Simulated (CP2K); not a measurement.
## A series of single points on Rb

System: Rb (Im-3m, 1 atom in the cell).
Method: Kohn-Sham DFT of a periodic cell, PBE, GTH-PBE with UZH-TZVP basis, no spin polarisation (CP2K 2026.2).

The 6 runs differ only in the geometry, by an even scaling of the cell at fixed fractional positions. The structure derives from an entry of the Crystallography Open Database.

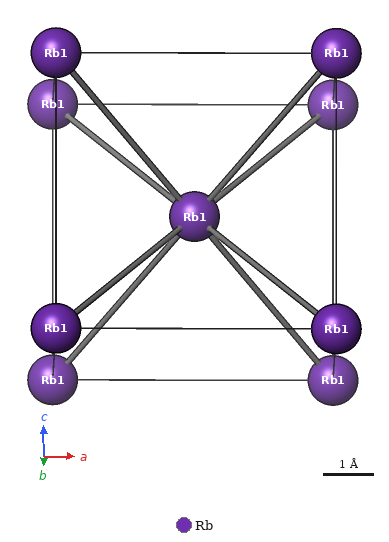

Figure 1. The structure of run 4 (ball-and-stick view of the cell 2 times as large as that of the calculation, set on its symmetry axes, seen at an oblique angle; atoms are numbered from 1 in the order of the input).

## Input of run 4
```
&GLOBAL
  PROJECT rb_eos
  RUN_TYPE ENERGY_FORCE
  PRINT_LEVEL LOW
&END GLOBAL
&FORCE_EVAL
  METHOD QS
  STRESS_TENSOR ANALYTICAL
  &DFT
    BASIS_SET_FILE_NAME BASIS_MOLOPT_UZH
    POTENTIAL_FILE_NAME POTENTIAL_UZH
    WFN_RESTART_FILE_NAME previous-RESTART.kp
    &MGRID
      CUTOFF 450
      REL_CUTOFF 60
      NGRIDS 4
    &END MGRID
    &QS
      METHOD GPW
      EPS_DEFAULT 1.0E-10
    &END QS
    &KPOINTS
      SCHEME MONKHORST-PACK 7 7 7
      GAMMA_CENTERED T
      SYMMETRY T
      SYMMETRY_BACKEND SPGLIB
    &END KPOINTS
    &SCF
      SCF_GUESS RESTART
      EPS_SCF 1.0E-6
      MAX_SCF 100
      ADDED_MOS 8
      CHOLESKY OFF
      EPS_EIGVAL 1.0E-7
      &DIAGONALIZATION ON
        ALGORITHM STANDARD
      &END DIAGONALIZATION
      &MIXING ON
        METHOD BROYDEN_MIXING
        ALPHA 0.4
        BETA 1.5
        NBUFFER 8
      &END MIXING
      &SMEAR ON
        METHOD FERMI_DIRAC
        ELECTRONIC_TEMPERATURE [K] 580.226
      &END SMEAR
    &END SCF
    &XC
      &XC_FUNCTIONAL PBE
      &END XC_FUNCTIONAL
    &END XC
    &PRINT
      &KPOINTS ON
      &END KPOINTS
      &MULLIKEN ON
      &END MULLIKEN
      &MO ON
        ENERGIES T
        OCCUPATION_NUMBERS T
        &EACH
          QS_SCF 0
        &END EACH
        ADD_LAST NUMERIC
      &END MO
    &END PRINT
  &END DFT
  &SUBSYS
    &CELL
      ABC 4.8862194998 4.8862194998 4.8862194998
      ALPHA_BETA_GAMMA 109.4712206332 109.4712206348 109.4712206347
      PERIODIC XYZ
    &END CELL
    &COORD
      SCALED
      Rb  0.0000000000 0.0000000000 0.0000000000
    &END COORD
    &KIND Rb
      BASIS_SET TZVP-MOLOPT-PBE-GTH-q9
      POTENTIAL GTH-PBE-q9
    &END KIND
    &PRINT
      &ATOMIC_COORDINATES ON
      &END ATOMIC_COORDINATES
      &CELL ON
      &END CELL
    &END PRINT
  &END SUBSYS
  &PRINT
    &FORCES ON
    &END FORCES
    &STRESS_TENSOR ON
    &END STRESS_TENSOR
  &END PRINT
&END FORCE_EVAL
```

Command:
```bash
OMP_NUM_THREADS=1 cp2k.psmp -i rb_eos.inp -o rb_eos.out
```

Run 2 has the same physical settings and fractional positions; its lattice vectors (Å) are:
```
   4.788469    0.000000    0.000000
  -1.596156    4.514612    0.000000
  -1.596156   -2.257306    3.909768
```

## Results, with one run withheld

```csv
run,volume per atom (Å³),"free energy per atom, from the lowest run given (meV)",pressure (GPa)
1,82.761,9.03,0.35
2,84.522,?,?
3,86.283,3.09,0.19
4,89.804,0.35,0.06
5,91.565,0.00,0.00
6,93.326,0.26,−0.05
```

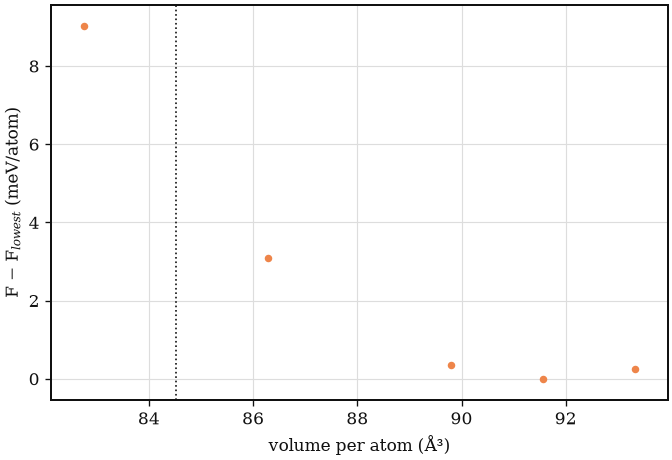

Figure 2. Free energy per atom of the runs given; the dotted line marks run 2.

What should run 2 give?

A cubic polynomial in V^(−2/3) (the Birch–Murnaghan form), fitted to the 5 runs given, misses them by under 0.01 meV per atom. With x = V^(−2/3) − 0.05031 Å⁻², it reads F = 0.95134 + 1691.4 x + 7.5059e+05 x² − 1.6608e+06 x³ (meV per atom). At run 2 it gives 5.62 meV per atom, and the run itself gives 5.62. The slope of the fit gives a pressure −dF/dV of 0.27 GPa there, and the run prints 0.27 GPa. The fit has its minimum at 91.668 Å³ per atom, where V d²F/dV² gives 2.84 GPa: the bulk modulus at this level, since symmetry fixes the shape and the positions.

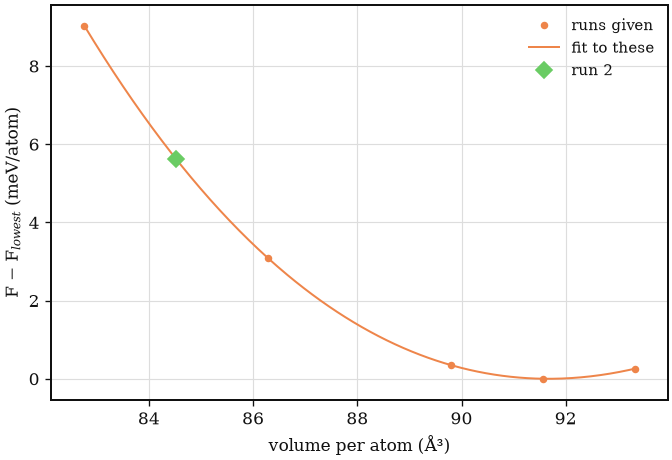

Figure 3. The fit and the withheld run.

## Some lines of the output (run 2)
```
[...]
 CELL| Volume [angstrom^3]:                                            84.521674
 CELL_REF| Volume [angstrom^3]:                                        84.521674
                        Smear method:                                FERMI_DIRAC
  Step     Update method      Time    Convergence         Total energy    Change
  Fermi energy:                                                 0.06264183391285
  Total energy:                                               -24.06782927384755
  Total energy (extrapolated to T->0):                        -24.06768888472573
 MO| E(Fermi):            0.062642 a.u.          1.704571 eV
```

Timing: 6 timed runs behind this (PBE single point) needed 25 to 34 s of wall time each (median 28 s), on one thread of Arm Neoverse N1. The hosts were shared with other jobs.
